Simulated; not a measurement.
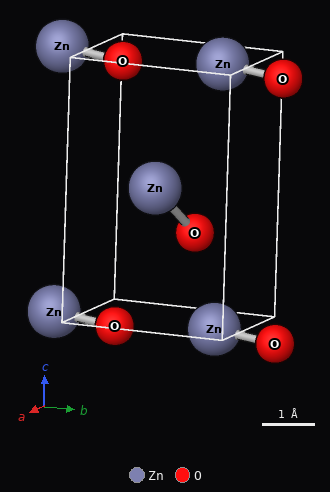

Fig. 1: The input geometry (ball-and-stick view of the cell of the calculation, set on other vectors, seen slightly off an axis).

# Single-point calculation of ZnO

ZnO (P1, 4 atoms in the cell), computed with DFT LDA, scalar-relativistic, plane waves, PAW, no spin polarisation.

The structure derives from an entry of the Crystallography Open Database. It belongs to a series of runs on one base structure; here: all atoms moved at random, sigma 0.4 A a component, cell strained at random, sigma 0.1. Figures and captions count atoms from 1; the log counts them from 0 in places.

### The input
```yaml
crystal:
  lattice:
    - [3.2541624359, 0.2028445549, 0.2430129846]
    - [-1.4514126803, 2.3358040026, -0.1222109813]
    - [0.3928223654, -0.0013149532, 5.1323713469]
  atoms:
    - { symbol: Zn, position: [0.2443321563, 0.6407870626, -0.0280324024] }
    - { symbol: Zn, position: [0.5567375188, 0.2138120212, 0.506303206] }
    - { symbol: O, position: [0.4302409316, 0.6822275847, 0.3106402324] }
    - { symbol: O, position: [0.7686893933, 0.4631733315, 0.975288964] }
basis:
  ecutwfc: 420
kpoints:
  mp_grid: { grid: [12, 12, 6] }
hamiltonian:
  xc: lda
scf:
  occupations: { method: gaussian, width: 0.05 }
output:
  forces: true
  stress: true
  eigenvalues: true
  write_density: true
  write_potential: true
  elf: true
  volumetric_format: npy
```

Machine: 1 thread of Arm Neoverse V1, 24 GiB of memory available, shared host.

Launch command:
```bash
dft run input.yaml --threads 1 --pin off --max-ram 2560MiB --backend cpu --events-out ev --progress --plain --runs-dir out
```

### Log
```
Engine: dft, aarch64-unknown-linux-gnu
Pseudopotentials: kind: paw
Pseudopotential: Zn, paw, valence charge 12, recommended cutoff 420 eV (normal), Zn.paw
Pseudopotential: O, paw, valence charge 6, recommended cutoff 420 eV (normal), O.paw
Functional definition: SPW92
  exchange = slater_x
  correlation = pw_c
Crystal: 4 atoms, lattice volume = 40.290 Å³
Basis set: ecut = 420 eV, 791 PW (Γ)
Bands: 22, of which v1, the nominal top of the filled ones, is band 18 counted from 1 (17 counted from 0)
Symmetry: 1 space group operations
Space group: P1 (ITA 1), of the structure as read, at distance tolerance 3.4e-5 Å
k-points: 436 of 864 (time reversal used)
Non-local potential: Zn, projectors of the file, l = 0: 2, l = 1: 2, l = 2: 3, l = 3: 1
Non-local potential: O, projectors of the file, l = 0: 2, l = 1: 2, l = 2: 1
PAW form: soft (Blöchl's): semilocal exchange-correlation on the pseudo side does not see the compensation charge
PAW frozen core: Zn, regenerated for the run's functional, and the local potential with it (the file was generated under x = pbe(κ = 0.804, μ = 0.2195149727645171), c = pbe(β = 0.06672455060314922))
PAW frozen core: O, regenerated for the run's functional, and the local potential with it (the file was generated under x = pbe(κ = 0.804, μ = 0.2195149727645171), c = pbe(β = 0.06672455060314922))
PAW one-centre angular grid: Zn, 590 points (default); XC on 64 Gauss nodes
PAW one-centre angular grid: O, 110 points (default); XC on 64 Gauss nodes
Initial density: superposition of atomic densities (neutral atoms: chi_scale 0, normalization atom), corrected by the library's trained network
Initial wavefunctions: pseudopotential atomic-orbital guess
Functional: x = slater, c = lda
SCF iter   1: F=—  HF=-7596.538818 eV  |F-HF|=—  |Δ(HF+E_count)|=         —  Δρ=1.86e-2  dr2=1.28e-1  ethr=1.77e-3  ⟨swp⟩=6.2  Hψ=48071  notcnv=0
preconditioner: auto → none  [insulator: Δε(μ)=0.193 eV  Ē_g=13.159 eV  σ=0.050 eV  W_gap=0.99  n_scr=16 (ndim 8)  ℏωp=35.1 eV  f_vac=0.000  D(μ)=0.00/eV (n_scr^D=0)  ε∞_Penn≈8.1]
SCF iter   2: F=—  HF=-7596.506659 eV  |F-HF|=—  |Δ(HF+E_count)|=   3.22e-2  Δρ=4.67e-3  dr2=7.56e-3  ethr=3.54e-4  ⟨swp⟩=3.0  Hψ=22144  notcnv=0
SCF iter   3: F=—  HF=-7596.504656 eV  |F-HF|=—  |Δ(HF+E_count)|=   2.00e-3  Δρ=2.15e-3  dr2=1.62e-3  ethr=2.10e-5  ⟨swp⟩=2.0  Hψ=18371  notcnv=0
SCF iter   4: F=—  HF=-7596.504215 eV  |F-HF|=—  |Δ(HF+E_count)|=   4.41e-4  Δρ=6.66e-4  dr2=6.66e-5  ethr=4.51e-6  ⟨swp⟩=2.0  Hψ=16422  notcnv=0
SCF iter   5: F=—  HF=-7596.504201 eV  |F-HF|=—  |Δ(HF+E_count)|=   1.44e-5  Δρ=7.37e-5  dr2=1.22e-6  ethr=1.85e-7  ⟨swp⟩=2.7  Hψ=17020  notcnv=0
SCF iter   6: F=—  HF=-7596.504201 eV  |F-HF|=—  |Δ(HF+E_count)|=   1.68e-7  Δρ=3.88e-5  dr2=4.44e-7  ethr=2.78e-10  ⟨swp⟩=10.1  Hψ=88838  notcnv=0
SCF iter   7: F=-7596.504201 eV  HF=-7596.504201 eV  |F-HF|=1.01e-8  |Δ(HF+E_count)|=   1.64e-7  Δρ=6.43e-6  dr2=9.30e-9  ethr=2.78e-10  ⟨swp⟩=6.2  Hψ=67641  notcnv=0
SCF 1 converged in 7 iterations: F = -7596.504201 eV  dr2 = 9.30e-9
  greatest PAW one-centre occupation: 0.991 electrons in one spin orbital (limit 2), on the Zn atom at site 0 (counted from 0), in its partial waves of l = 2
SCF converged after 7 iterations
Free energy (F): -7596.504201 eV
Harris-Foulkes:  -7596.504201 eV  (|F-HF|=1.01e-8)
Internal energy: -7596.504197 eV  (E = F + TS)
E sigma→0 (E₀):  -7596.504199 eV
Entropy (-TS):   -0.000004 eV (-0.001 meV/atom)
Fermi energy:    10.008331 eV
--- Per-component energies (eV) ---
  E_band       = 105.469130
  E_kinetic    = 624.747461
  E_local      = -3859.229088  (includes V_loc(G=0)·N_el)
  E_nonlocal   = 1341.129328
  E_hartree    = 1581.206515
  E_xc         = -420.537279
  E_vxc        = -298.830816  (∫ρ·V_xc dr)
  E_paw        = -3805.278971  (= ΣΔE_a)
  E_vpaw       = -864.768830  (= ΣTr[D̂ρ^β])
  E_aug_tail   = 0.004435  (compensation charges beyond the density's cutoff)
  E_ewald      = -3061.854724
  E_core_change = 3.308126  (= ΣΔE_core)
  E_smearing   = -0.000004  (= −TS)
  E_closure    = -0.000000  (closes the sum)
  Σ components = -7596.504201   (vs F -7596.504201, Δ=0.00e0)
--- Forces (eV/Å), atoms counted from 1 ---
  atom   1  Zn    23.00971199     9.14395040     1.48619499
  atom   2  Zn    -0.79895870     5.12160490     3.01876452
  atom   3  O     -0.03820876    -4.67186811     0.80452077
  atom   4  O    -22.17252553    -9.59369202    -5.30945549
  max |Σ_I F_I| component: 2.48e-5 eV/Å
--- Stress (GPa, compression-positive) ---
      126.867821      30.003193      -5.392709
       30.003195      59.790626      20.963696
       -5.392717      20.963695      27.377732
  P = ⅓ Tr σ = 71.3454 GPa (713.454 kbar)
--- Band table (eV; the first three rows and the last of 436) ---
  k-point 0: bands = ["-10.6972", "-8.5413", "0.9086", "1.7517", "1.8281", "2.2936", "2.5245", "3.0204", "3.3659", "3.6300", "3.7192", "3.8527", "4.3362", "7.3851", "8.1513", "9.1057", "9.4207", "9.8169", "10.0934", "15.3405", "17.2199", "22.4390"]
  k-point 1: bands = ["-10.6773", "-8.5724", "0.8332", "1.7930", "1.8287", "2.2760", "2.5556", "3.0292", "3.3609", "3.6145", "3.7262", "3.8443", "4.5654", "7.3836", "7.8930", "8.6955", "9.4135", "9.8923", "10.6640", "15.0065", "17.5721", "22.3314"]
  k-point 2: bands = ["-10.6358", "-8.6361", "0.7092", "1.7946", "1.8899", "2.2524", "2.6063", "3.0298", "3.3640", "3.5912", "3.7356", "3.8369", "5.1564", "7.0648", "7.4167", "8.4993", "9.4251", "9.8798", "11.5441", "14.3478", "18.2942", "21.9143"]
  k-point 435: bands = ["-9.3050", "-8.1924", "0.3077", "1.0936", "1.3147", "2.4497", "2.7698", "2.9799", "3.3724", "3.7145", "3.8999", "4.0620", "4.9963", "5.6948", "7.8614", "8.4528", "8.8389", "9.4441", "12.5878", "13.9581", "16.7984", "18.2638"]
```

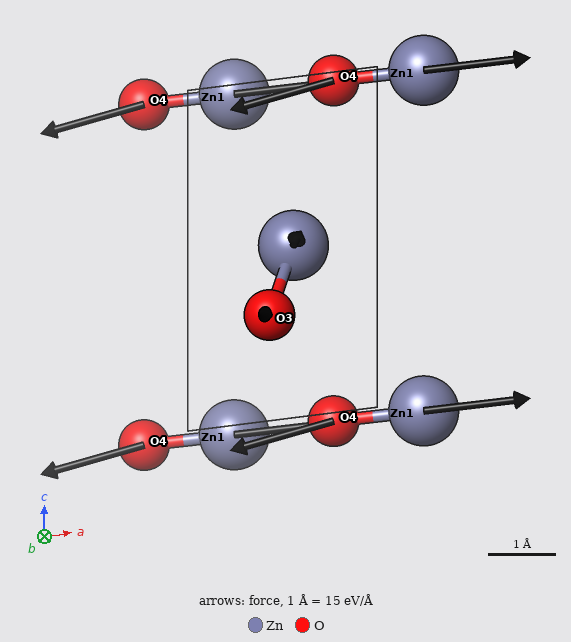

Fig. 2: Forces on the atoms as black arrows (ball-and-stick view of the cell of the calculation, along the b axis; atoms are numbered from 1 in the order of the input). The largest act on Zn1 (24.80 eV/Å); O4 (24.74 eV/Å). The geometry is not a stationary point of this energy.

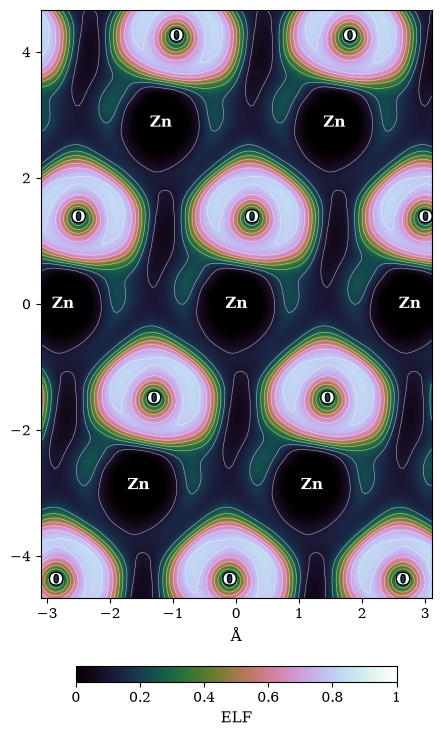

Fig. 3: Electron localisation function on the (001) plane of the conventional cell. Zn–O (1.39 Å): the ELF is about 0.45 at the midpoint. Core electrons are frozen (PAW), so the fields are smoothed inside the atomic spheres.

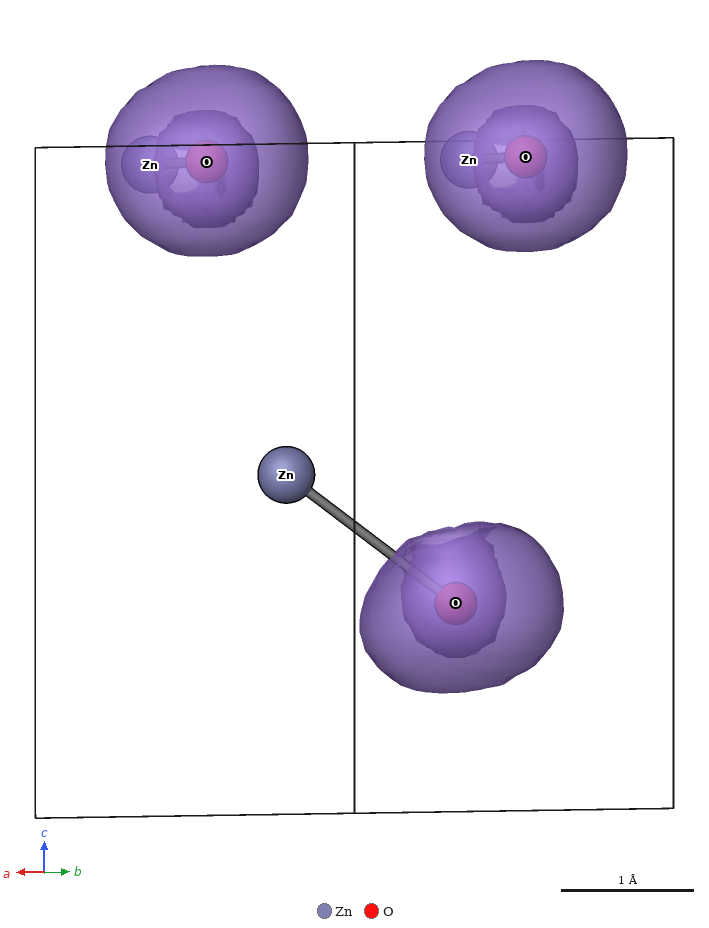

Fig. 4: Isosurface of the ELF at 0.75 (purple), seen along [110]. Only the valence region is drawn (cores and ρ < 0.01 e/Å³ removed). Sticks mark near contacts. The outline is the cell set on symmetry axes. Profiles from the grid: Zn–O (1.39 Å): the ELF is about 0.45 at the midpoint.

### Summary

- outcome: converged
- space group (tolerance 0.01 Å): P1 (1)
- electrons treated: 36
- free energy: −7596.5042 eV
- Fermi energy: 10.008 eV
- gap on the k-point mesh: 0.18 eV
- pressure: 71.35 GPa
- largest force (length of the vector): 24.805 eV/Å
- wall time: 69 s
- peak memory: 0.6 GiB
